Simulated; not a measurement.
# CH₅FSeSn: trial inputs and their diagnosis

Aim: try 3 inputs for CH₅FSeSn as typed, read how each ends, and find what has to change.

Method: the settings change from run to run; program: unnamed code, Gaussian basis.

## Step 1: The relaxed structure

An earlier PBE0-D4 in a triple-zeta def2 set relaxation fixed the geometry. Sn takes a core potential in def2 sets; no spin-orbit term is included.

SMILES `[CH3][SnH]([F])[SeH]`, 9 atoms, charge 0, spin multiplicity 1.

Atoms are counted from 1 here; the program's logs count them from 0.

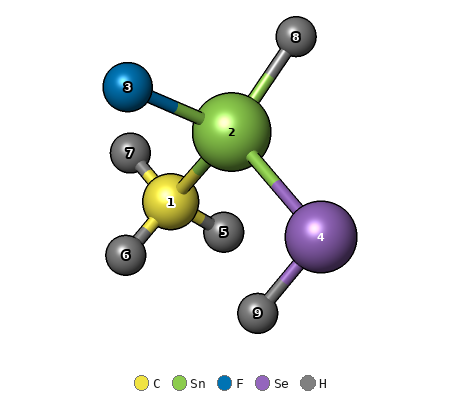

The geometry (carbon yellow, tin green, fluorine blue, selenium purple, hydrogen grey); atoms are numbered from 1 in the order of the file.

## Step 2: Input 1

File in.yaml:

```yaml
crystal:
  periodic: [false, false, false]
  atoms:
    - {symbol: C, position_ang: [-0.109582, 0.391412, -0.731986]}
    - {symbol: Sn, position_ang: [0.304045, -0.420464, 0.205274]}
    - {symbol: F, position_ang: [1.293663, 0.079097, 0.540139]}
    - {symbol: Se, position_ang: [-0.619967, -0.512287, 1.397923]}
    - {symbol: H, position_ang: [-0.797756, 0.118901, -1.116710]}
    - {symbol: H, position_ang: [-0.209515, 1.098223, -0.496769]}
    - {symbol: H, position_ang: [0.386500, 0.339580, -1.214846]}
    - {symbol: H, position_ang: [0.662814, -1.383114, -0.013835]}
    - {symbol: H, position_ang: [-0.992874, 0.467241, 1.471119]}
basis:
  gaussian: {orbitals: def2-SVP}
hamiltonian: {xc: {name: SPW92}}
scf: {lower_state_search: full}
```

On the command line:

```sh
$ dft run in.yaml --threads 4 --pin off --events-out ev --progress --plain --max-ram 10444MiB
```

Standard output:

```text
Functional definition: SPW92
  name "SPW92"
  cite "Dirac, Proc. Camb. Phil. Soc. 26, 376 (1930) doi:10.1017/S0305004100016108"
  cite "Slater, Phys. Rev. 81, 385 (1951) doi:10.1103/PhysRev.81.385"
  cite "Perdew & Wang, Phys. Rev. B 45, 13244 (1992) doi:10.1103/PhysRevB.45.13244"
  exchange = slater_x
  correlation = pw_c
1233 factors; their error is unknown
mean field evaluation 1: about -74738.4798 eV, gradient 1.1e2 eV
mean field evaluation 2: about -74706.8193 eV, gradient 1.7e2 eV
mean field evaluation 4: about -74760.2587 eV, gradient 1.2e1 eV
mean field evaluation 8: about -74760.4992 eV, gradient 2.2e-1 eV
mean field evaluation 16: about -74760.3823 eV, gradient 1.9e-4 eV
mean field -74760.38232523 eV, -2747.3933760449 hartree, gradient 2.1e-5 eV, S^2 0.000000; 0 other end points of the search recorded, 0 dependent functions left out
reference -74760.38235684 eV, -2747.3933772068 hartree; 38, 38 occupied and 73, 73 virtual orbitals, 1233 factors
Total energy: -74760.38235684 eV, -2747.3933772068 hartree
```

Wall time 0.4 s (4 threads of Intel Xeon 6975P-C, shared host).

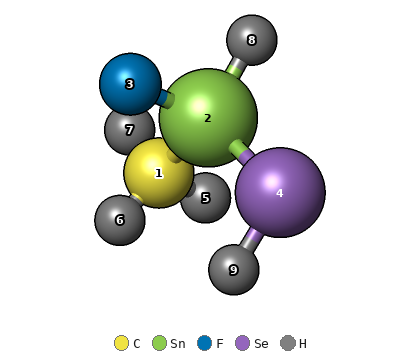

The geometry of this input.

What is wrong: It ended without an error, which proves nothing about the input. The geometry is squeezed well below its size. The shortest distance is 0.69 Å (C1–H7), against 1.09 Å in the relaxed molecule. Its energy is no property of the relaxed molecule. To mend it, use the relaxed coordinates.

## Step 3: Input 2

File in.yaml:

```yaml
crystal:
  periodic: [false, false, false]
  atoms:
    - {symbol: C, position_ang: [-0.228296, 0.698951, -1.524972]}
    - {symbol: Sn, position_ang: [0.633426, -0.875966, 0.427654]}
    - {symbol: F, position_ang: [2.695131, 0.164786, 1.125290]}
    - {symbol: Se, position_ang: [-1.291597, -0.914797, 2.912340]}
    - {symbol: H, position_ang: [-1.424564, 0.247710, -1.994124]}
    - {symbol: H, position_ang: [-0.374135, 1.961113, -1.034934]}
    - {symbol: H, position_ang: [0.690178, 0.707458, -2.530929]}
    - {symbol: H, position_ang: [1.183597, -2.881487, -0.028822]}
    - {symbol: H, position_ang: [-1.772989, 0.834358, 2.626997]}
basis:
  gaussian: {orbitals: cc-pVTZ-PP}
total_charge: -1
magnetization: {spin_polarized: true, initial_magnetization: 1}
hamiltonian: {xc: {name: PBE0-DH}}
output: {forces: true}
```

The command is unchanged.

Standard output:

```text
Functional definition: PBE0-DH
  name "PBE0-DH"
  cite "Brémond & Adamo, J. Chem. Phys. 135, 024106 (2011) doi:10.1063/1.3604569"
  cite "Perdew, Burke & Ernzerhof, Phys. Rev. Lett. 77, 3865 (1996) doi:10.1103/PhysRevLett.77.3865"
  parameter a = 1/2
  parameter c = 1/8
  exchange = (1 - a)*pbe_x + a*exact_x
  correlation = (1 - c)*pbe_c + c*(mp2_os + mp2_ss)
Error: <dir> the basis set cc-pVTZ-PP has no functions for C
```

Run time: 0.05 s. Hardware: 4 threads of Intel Xeon 6975P-C, shared host.

Diagnosis: Refused before any calculation. The basis set is misnamed or doesn't suit the job. It also asks for charge -1 and multiplicity 2, another species or state than the molecule above. Its coordinates are also moved off the relaxed structure (shortest distance 1.36 Å, against 1.09 Å), and have to be restored too. To mend it, name an orbital basis set that the library holds for every element here, and set charge and spin to those of the species named.

## Step 4: Input 3

File in.yaml:

```yaml
crystal:
  periodic: [false, false, false]
  atoms:
    - {symbol: C, position_ang: [-0.182637, 0.559160, -1.219977]}
    - {symbol: Sn, position_ang: [0.506741, -0.700773, 0.342123]}
    - {symbol: F, position_ang: [2.156104, 0.131829, 0.900232]}
    - {symbol: Se, position_ang: [-1.033278, -0.731838, 2.329872]}
    - {symbol: H, position_ang: [-1.139651, 0.198168, -1.595299]}
    - {symbol: H, position_ang: [-0.299308, 1.568890, -0.827948]}
    - {symbol: H, position_ang: [0.552142, 0.565967, -2.024743]}
    - {symbol: H, position_ang: [0.946878, -2.305190, -0.023058]}
    - {symbol: H, position_ang: [-1.418391, 0.667487, 2.101598]}
basis:
  gaussian: {orbitals: ANO-RCC-VTZP, final_grid: {core_spheres: 5, valence_spheres: 4, degree: 11}}
magnetization: {spin_polarized: true, initial_magnetization: 1}
hamiltonian: {xc: {name: r2SCAN50}, dispersion: d3bjatm}
```

The command is unchanged.

Standard output:

```text
Error: a molecule whose nuclei and cores have a total charge of 104 cannot have a net charge of 0 together with 1 unpaired electrons
```

It took 0.05 s on 4 threads of Intel Xeon 6975P-C, shared host.

What is wrong: The program refused the input. The number of unpaired electrons doesn't fit the electron count. To mend it, make charge and initial_magnetization agree: an even electron count takes an even number of unpaired electrons.

## Step 5: How the tries ended

```csv
input,level,ended,cause,time
1,SPW92/def2-SVP,converged,the geometry is squeezed well below its size,0.4 s
2,PBE0-DH/cc-pVTZ-PP,refused,the basis set is misnamed or doesn't suit the job,0.05 s
3,r2SCAN50/ANO-RCC-VTZP,refused,the number of unpaired electrons doesn't fit the electron count,0.05 s
```

**Reading.** 1 converged, 2 refused. A refusal costs next to no computing time. The dangerous case is the input that converges on a wrong geometry, charge, spin, basis or grid: often only a look at the input shows it.
